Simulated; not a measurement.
**AlBFH₃O: a spread of methods and bases**

Aim: run AlBFH₃O under a spread of inputs, and see what each costs and gives.

Method: the settings change from run to run; program: unnamed code, Gaussian basis.

**1. The geometry**

The structure was relaxed beforehand with PBE0-D4 in a triple-zeta def2 set.

SMILES `O[BH][AlH][F]`, 7 atoms, charge 0, spin multiplicity 1.

Atoms are counted from 1 here; the program's logs count them from 0.

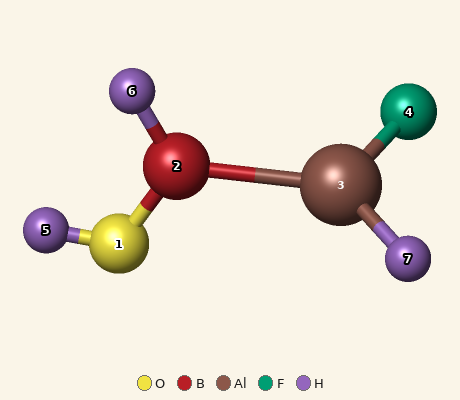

The structure; oxygen yellow, boron red, aluminium brown, fluorine teal, hydrogen purple; atoms are numbered from 1 in the order of the file.

As a file:

```xyz
7

O    -1.6434    0.4827   -0.0742
B    -0.3114    0.6908    0.0665
Al    0.9858   -1.0192    0.0104
F     1.9588   -1.1862   -1.3232
H    -2.1684    1.2890   -0.0469
H     0.0703    1.8284    0.2157
H     1.1695   -2.1536    1.1061
```

**2. B2GP-PLYP/pcseg-2**

Options: atoms shaken by 0.08 Å.

Contents of in.yaml:

```yaml
crystal:
  periodic: [false, false, false]
  atoms:
    - {symbol: O, position_ang: [-1.544039, 0.388604, -0.134328]}
    - {symbol: B, position_ang: [-0.208661, 0.748540, 0.041994]}
    - {symbol: Al, position_ang: [0.981264, -1.063477, 0.018856]}
    - {symbol: F, position_ang: [2.090639, -1.124548, -1.543753]}
    - {symbol: H, position_ang: [-2.133046, 1.285905, -0.157085]}
    - {symbol: H, position_ang: [0.011557, 1.896605, 0.398059]}
    - {symbol: H, position_ang: [1.124082, -2.129283, 1.185241]}
basis:
  gaussian: {orbitals: pcseg-2}
hamiltonian: {xc: {name: B2GP-PLYP}}
```

The run is started by

```console
$ dft run in.yaml --threads 2 --pin off --events-out ev --progress --plain --max-ram 4352MiB
```

The log of the run:

```text
Functional definition: B2GP-PLYP
  name "B2GP-PLYP"
  cite "Karton, Tarnopolsky, Lamère, Schatz & Martin, J. Phys. Chem. A 112, 12868 (2008) doi:10.1021/jp801805p"
  cite "Becke, Phys. Rev. A 38, 3098 (1988) doi:10.1103/PhysRevA.38.3098"
  cite "Lee, Yang & Parr, Phys. Rev. B 37, 785 (1988) doi:10.1103/PhysRevB.37.785"
  parameter a = 0.65
  parameter c = 0.36
  exchange = (1 - a)*b88_x + a*exact_x
  correlation = (1 - c)*lyp_c + c*(mp2_os + mp2_ss)
1007 factors; integrals over basis functions are off by at most 1.1e-3 eV
mean field evaluation 1: about -12068.7181 eV, gradient 5.3e1 eV
mean field evaluation 2: about -12068.7866 eV, gradient 5.3e1 eV
mean field evaluation 4: about -12073.5970 eV, gradient 2.9e0 eV
mean field evaluation 8: about -12073.6363 eV, gradient 4.8e-1 eV
mean field evaluation 16: about -12073.6368 eV, gradient 9.5e-5 eV
mean field -12073.63675968 eV, -443.6979671134 hartree, gradient 5.7e-6 eV, S^2 0.000000; 0 other end points of the search recorded, 0 dependent functions left out
8 core orbitals not correlated: weight in the atoms' cores, before any rotation towards them, 1.000 or more for the frozen orbitals, at most 0.000 for the correlated occupied ones
reference -12073.63689289 eV, -443.6979720087 hartree; 11, 11 occupied and 147, 147 virtual orbitals, 1007 factors
second order -20.74813765 eV of doubles, -0.00000000 eV of singles
Total energy: -12081.10622245 eV, -443.9724648070 hartree
```

It took 3.9 s on 2 threads of Arm Neoverse V1, shared host; peak memory 0.26 GiB.

**3. wB97M-V/6-31G**

Contents of in.yaml:

```yaml
crystal:
  periodic: [false, false, false]
  atoms:
    - {symbol: O, position_ang: [-1.643356, 0.482704, -0.074204]}
    - {symbol: B, position_ang: [-0.311434, 0.690808, 0.066455]}
    - {symbol: Al, position_ang: [0.985766, -1.019241, 0.010389]}
    - {symbol: F, position_ang: [1.958850, -1.186163, -1.323218]}
    - {symbol: H, position_ang: [-2.168420, 1.289048, -0.046925]}
    - {symbol: H, position_ang: [0.070338, 1.828398, 0.215689]}
    - {symbol: H, position_ang: [1.169456, -2.153552, 1.106114]}
basis:
  gaussian: {orbitals: 6-31G}
hamiltonian: {xc: {name: wB97M-V}}
output: {forces: true}
```

Same command.

The log of the run (excerpt; [...] marks lines left out):

```text
Functional definition: wB97M-V
  name "wB97M-V"
  cite "Mardirossian & Head-Gordon, J. Chem. Phys. 144, 214110 (2016) doi:10.1063/1.4952647"
  cite "Becke, J. Chem. Phys. 107, 8554 (1997) doi:10.1063/1.475007"
  cite "Vydrov & Van Voorhis, J. Chem. Phys. 133, 244103 (2010) doi:10.1063/1.3521275"
  # Of w^i u^j: cxij and so on, Table III.
[...]
  gx(w, u) = 1 - cx + cx01*u + cx10*w
  gss(w, u) = css00 + css04*u^4 + css10*w + css20*w^2 + css43*w^4*u^3
  gos(w, u) = cos00 + cos10*w + (cos20 + cos21*u)*w^2 + (cos60 + cos61*u)*w^6
[...]
      + integral(e_c_pw_mod_opposite_spin*gos(b97_w_opposite, b97_u_opposite)) + vv10(b, c)
513 factors; integrals over basis functions are off by at most 2.5e-4 eV
221 factors; integrals over basis functions are off by at most 5.2e-6 eV
[...]
mean field -12083.50604382 eV, -444.0606566159 hartree, gradient 7.0e-5 eV, S^2 0.000000; 0 other end points of the search recorded, 0 dependent functions left out
[...]
reference -12083.50609768 eV, -444.0606585950 hartree; 19, 19 occupied and 27, 27 virtual orbitals, 513 factors
Total energy: -12083.50609768 eV, -444.0606585950 hartree
Atom 0 at    -1.643356     0.482704    -0.074204 Å, force    -0.440618    -0.349424    -0.067775 eV/Å
Atom 1 at    -0.311434     0.690808     0.066455 Å, force     1.310398    -0.054631     0.134378 eV/Å
Atom 2 at     0.985766    -1.019241     0.010389 Å, force    -1.283904     0.527459     1.315773 eV/Å
Atom 3 at     1.958850    -1.186163    -1.323218 Å, force     1.106786    -0.251025    -1.441022 eV/Å
Atom 4 at    -2.168420     1.289048    -0.046925 Å, force    -0.740666     0.373915    -0.032589 eV/Å
Atom 5 at     0.070338     1.828398     0.215689 Å, force     0.005793    -0.120664    -0.003113 eV/Å
Atom 6 at     1.169456    -2.153552     1.106114 Å, force     0.042210    -0.125631     0.094349 eV/Å
Dipole moment:    -0.489908     0.520940     0.312156 e Å
```

Wall time 5 s (2 threads of Arm Neoverse V1, shared host).

Largest force 1.913 eV/Å, dipole 3.75 D.

**4. r2SCAN/def2-SVPD**

Options: a point charge of 2.00 e beside it, rVV10 dispersion.

in.yaml: that of step 3 with these lines changed.

```diff
@@ -11,4 +11,3 @@
 basis:
-  gaussian: {orbitals: 6-31G}
-hamiltonian: {xc: {name: wB97M-V}}
-output: {forces: true}
+  gaussian: {orbitals: def2-SVPD, point_charges: [{charge: 2.00, position_ang: [5.108, -0.185, 0.211]}]}
+hamiltonian: {xc: {name: r2SCAN}, dispersion: rvv10}
```

Launched as before.

The log of the run (excerpt; [...] marks lines left out):

```text
Functional definition: r2SCAN+rVV10
  name "r2SCAN+rVV10"
  cite "Furness, Kaplan, Ning, Perdew & Sun, J. Phys. Chem. Lett. 11, 8208 (2020) doi:10.1021/acs.jpclett.0c02405"
  cite "Furness, Kaplan, Ning, Perdew & Sun, J. Phys. Chem. Lett. 11, 9248 (2020) doi:10.1021/acs.jpclett.0c03077"
  cite "Vydrov & Van Voorhis, J. Chem. Phys. 133, 244103 (2010) doi:10.1063/1.3521275"
  cite "Sabatini, Gorni & de Gironcoli, Phys. Rev. B 87, 041108(R) (2013) doi:10.1103/PhysRevB.87.041108"
  cite "Ning et al., Phys. Rev. B 106, 075422 (2022) doi:10.1103/PhysRevB.106.075422"
  parent "r2scan"
[...]
950 factors; their error is unknown
[...]
mean field -12078.04194893 eV, -443.8598548322 hartree, gradient 3.2e-5 eV, S^2 0.000000; 3 other end points of the search recorded, 0 dependent functions left out
reference -12078.04197106 eV, -443.8598556454 hartree; 19, 19 occupied and 95, 95 virtual orbitals, 950 factors
Total energy: -12078.04197106 eV, -443.8598556454 hartree
```

Wall time 9 s (2 threads of Arm Neoverse V1, shared host).

**5. r2SCAN0/cc-pVDZ**

Options: atoms shaken by 0.03 Å, the search for lower states set to off.

Contents of in.yaml:

```yaml
crystal:
  periodic: [false, false, false]
  atoms:
    - {symbol: O, position_ang: [-1.665941, 0.487454, -0.058800]}
    - {symbol: B, position_ang: [-0.315600, 0.700864, 0.093450]}
    - {symbol: Al, position_ang: [0.992699, -1.063682, 0.043684]}
    - {symbol: F, position_ang: [1.951296, -1.157368, -1.296199]}
    - {symbol: H, position_ang: [-2.170872, 1.289099, -0.009280]}
    - {symbol: H, position_ang: [0.076698, 1.860789, 0.237548]}
    - {symbol: H, position_ang: [1.178859, -2.142734, 1.072698]}
basis:
  gaussian: {orbitals: cc-pVDZ}
hamiltonian: {xc: {name: r2SCAN0}}
scf: {lower_state_search: off}
output: {forces: true}
```

Same command.

The log of the run (excerpt; [...] marks lines left out):

```text
Functional definition: r2SCAN0
  name "r2SCAN0"
  cite "Bursch, Neugebauer, Ehlert & Grimme, J. Chem. Phys. 156, 134105 (2022) doi:10.1063/5.0086040"
  cite "Furness, Kaplan, Ning, Perdew & Sun, J. Phys. Chem. Lett. 11, 8208 (2020) doi:10.1021/acs.jpclett.0c02405"
  cite "Furness, Kaplan, Ning, Perdew & Sun, J. Phys. Chem. Lett. 11, 9248 (2020) doi:10.1021/acs.jpclett.0c03077"
  parent r2scan
[...]
697 factors; integrals over basis functions are off by at most 1.3e-3 eV
[...]
mean field -12084.03574572 eV, -444.0801228016 hartree, gradient 2.4e-6 eV, S^2 0.000000; 0 other end points of the search recorded, 0 dependent functions left out
[...]
reference -12084.03575638 eV, -444.0801231934 hartree; 19, 19 occupied and 56, 56 virtual orbitals, 697 factors
Total energy: -12084.03575638 eV, -444.0801231934 hartree
Atom 0 at    -1.665941     0.487454    -0.058800 Å, force     1.152537    -0.495364     0.122753 eV/Å
Atom 1 at    -0.315600     0.700864     0.093450 Å, force    -0.401534    -0.193539    -0.033982 eV/Å
Atom 2 at     0.992699    -1.063682     0.043684 Å, force    -1.249010     1.629331     0.164885 eV/Å
Atom 3 at     1.951296    -1.157368    -1.296199 Å, force     0.815808    -0.186922    -1.069931 eV/Å
Atom 4 at    -2.170872     1.289099    -0.009280 Å, force    -0.374384     0.625087    -0.021049 eV/Å
Atom 5 at     0.076698     1.860789     0.237548 Å, force    -0.120738    -0.381650    -0.029728 eV/Å
Atom 6 at     1.178859    -2.142734     1.072698 Å, force     0.177320    -0.996943     0.867052 eV/Å
Dipole moment:    -0.426350     0.326651     0.280450 e Å
Checks for a lower state left out: stability, starts, cluster_reference, orbital_swaps, neighbouring_geometries, increment
```

Wall time 1.9 s (2 threads of Arm Neoverse V1, shared host).

Largest force 2.060 eV/Å, dipole 2.91 D.

**6. RPA/def2-TZVPD**

Set apart from the defaults: correlated electrons set to all, the search for lower states set to full.

Contents of in.yaml:

```yaml
crystal:
  periodic: [false, false, false]
  atoms:
    - {symbol: O, position_ang: [-1.643356, 0.482704, -0.074204]}
    - {symbol: B, position_ang: [-0.311434, 0.690808, 0.066455]}
    - {symbol: Al, position_ang: [0.985766, -1.019241, 0.010389]}
    - {symbol: F, position_ang: [1.958850, -1.186163, -1.323218]}
    - {symbol: H, position_ang: [-2.168420, 1.289048, -0.046925]}
    - {symbol: H, position_ang: [0.070338, 1.828398, 0.215689]}
    - {symbol: H, position_ang: [1.169456, -2.153552, 1.106114]}
basis:
  gaussian: {orbitals: def2-TZVPD}
hamiltonian: {xc: {name: HF}}
correlation: {method: rpa, electrons: all}
scf: {lower_state_search: full}
```

The command is unchanged.

The log of the run:

```text
Functional definition: HF
  name "HF"
  cite "Fock, Z. Phys. 61, 126 (1930) doi:10.1007/BF01340294"
  parent pbe
  exchange = exact_x
  correlation = 0
1237 factors; integrals over basis functions are off by at most 1.1e-3 eV
mean field evaluation 1: about -12046.5458 eV, gradient 4.5e1 eV
mean field evaluation 2: about -12046.6192 eV, gradient 4.5e1 eV
mean field evaluation 4: about -12050.3755 eV, gradient 2.8e0 eV
mean field evaluation 8: about -12050.4266 eV, gradient 1.5e-1 eV
mean field -12050.42675496 eV, -442.8450151722 hartree, gradient 1.9e-6 eV, S^2 0.000000; 0 other end points of the search recorded, 0 dependent functions left out
reference -12050.42675496 eV, -442.8450151722 hartree; 19, 19 occupied and 168, 168 virtual orbitals, 1237 factors
Total energy: -12078.04895004 eV, -443.8601121184 hartree
```

Run time: 4.5 s. Hardware: 2 threads of Arm Neoverse V1, shared host; peak memory 0.38 GiB.

[end of part 1 of 2]
